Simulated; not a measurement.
# O_P in GaP by r²SCAN and HSE06

O on a P site (O_P) in GaP (F4̄3m), in a supercell of 54 atoms, run with r²SCAN and with HSE06, both on r²SCAN geometries. Chemical potentials are those of the pure elements in each functional. For P that is the P-rich limit. Other conditions shift all charge states alike, by an amount that depends on the compounds of O too. Each panel has its own valence edge at zero. The table lists the levels that lie inside the gap in both.

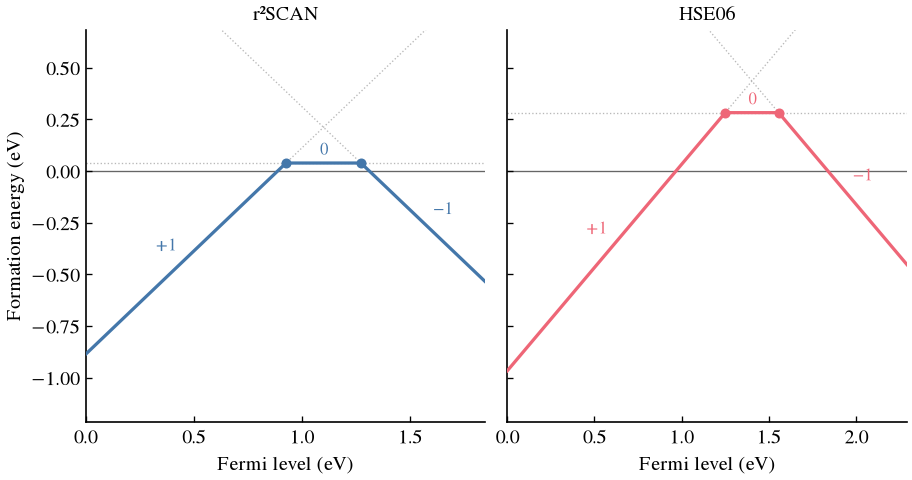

```
level above the valence edge (eV)  r²SCAN  HSE06
                          ε(+1/0)    0.93   1.25
                          ε(0/−1)    1.27   1.56
                              gap    1.85   2.29
```

The gap opens from 1.85 eV in r²SCAN to 2.29 eV in HSE06. Through the gap the lowest state goes +1 → 0 → −1 in both. Of the levels inside both gaps, counted from each one's valence edge, ε(+1/0) moves the most, up by 0.32 eV. Under these conditions the neutral defect costs 0.04 eV in r²SCAN and 0.28 eV in HSE06. Charge states from +1 to −1 were run. Where a line runs below zero the crystal would take up the defect until the Fermi level has moved. Dotted lines continue the other charge states.

Unless a measurement is named, the values are calculated.

Wall times in the study that this comes from, which may hold more runs than are used here, on shared hosts:

| run | level | formula | atoms | charge | k-mesh | cutoff | hardware | runs | wall time |
| --- | --- | --- | --- | --- | --- | --- | --- | --- | --- |
| cell relaxation | r2SCAN | GaP | 2 | 0 | 9×9×9 | 500 eV | 1 × NVIDIA GB200 (shared by up to 2 runs) with 32 threads of Arm Neoverse V2 | 1 | 1.7 s |
| SCF | r2SCAN | GaP | 2 to 54 | 0 | 1×1×1 to 9×9×9 | 500 eV | 1 × NVIDIA GB200 (shared by up to 2 runs) with 32 threads of Arm Neoverse V2 | 3 | 1.2 to 1.5 s each |
| relaxation of atoms | r2SCAN | Ga27P26O; GaP | 2 to 54 | -1 to +1 | 2×2×2 to 6×6×6 | 500 eV | 1 × NVIDIA GB200 (shared by up to 2 runs) with 32 threads of Arm Neoverse V2 | 3 | 2.7 to 22 s each |
| relaxation of atoms | r2SCAN, spin-polarised | Ga27P26O | 54 | 0 | 2×2×2 | 500 eV | 1 × NVIDIA GB200 (shared by up to 2 runs) with 32 threads of Arm Neoverse V2 | 1 | 20 s |
| SCF, from a saved state | r2SCAN | Ga27P26O | 54 | -1 to +1 | 2×2×2 | 500 eV | 1 × NVIDIA GB200 (shared by up to 2 runs) with 32 threads of Arm Neoverse V2 | 2 | 4.2 to 4.3 s each |
| SCF and fields at the nuclei, from a saved state | r2SCAN, spin-polarised | Ga27P26O | 54 | 0 | 2×2×2 | 500 eV | 1 × NVIDIA GB200 (shared by up to 2 runs) with 32 threads of Arm Neoverse V2 | 1 | 7.5 s |
| SCF and bands | r2SCAN | GaP | 2 | 0 | 6×6×6 | 500 eV | 1 × NVIDIA GB200 (shared by up to 2 runs) with 32 threads of Arm Neoverse V2 | 1 | 2.9 s |
| place-levels (post-processing) | r2SCAN | Ga27P26O | 54 | 0 | – | – | 32 threads of Arm Neoverse V2 | 1 | 0.15 s |
| SCF | HSE06 | Ga27P26O; GaP | 2 to 54 | -1 to +1 | 2×2×2 to 6×6×6 | 420 eV | 1 × NVIDIA GB200 (shared by up to 2 runs) with 32 threads of Arm Neoverse V2 | 4 | 3.2 to 30 s each |
| SCF and fields at the nuclei | HSE06, spin-polarised | Ga27P26O | 54 | 0 | 2×2×2 | 420 eV | 1 × NVIDIA GB200 (shared by up to 2 runs) with 32 threads of Arm Neoverse V2 | 1 | 51 s |
| place-levels (post-processing) | HSE06 | Ga27P26O | 54 | 0 | – | – | 32 threads of Arm Neoverse V2 | 1 | 0.19 s |

Each time is that of one step. Some steps read the files of earlier runs, which need not all be listed here.
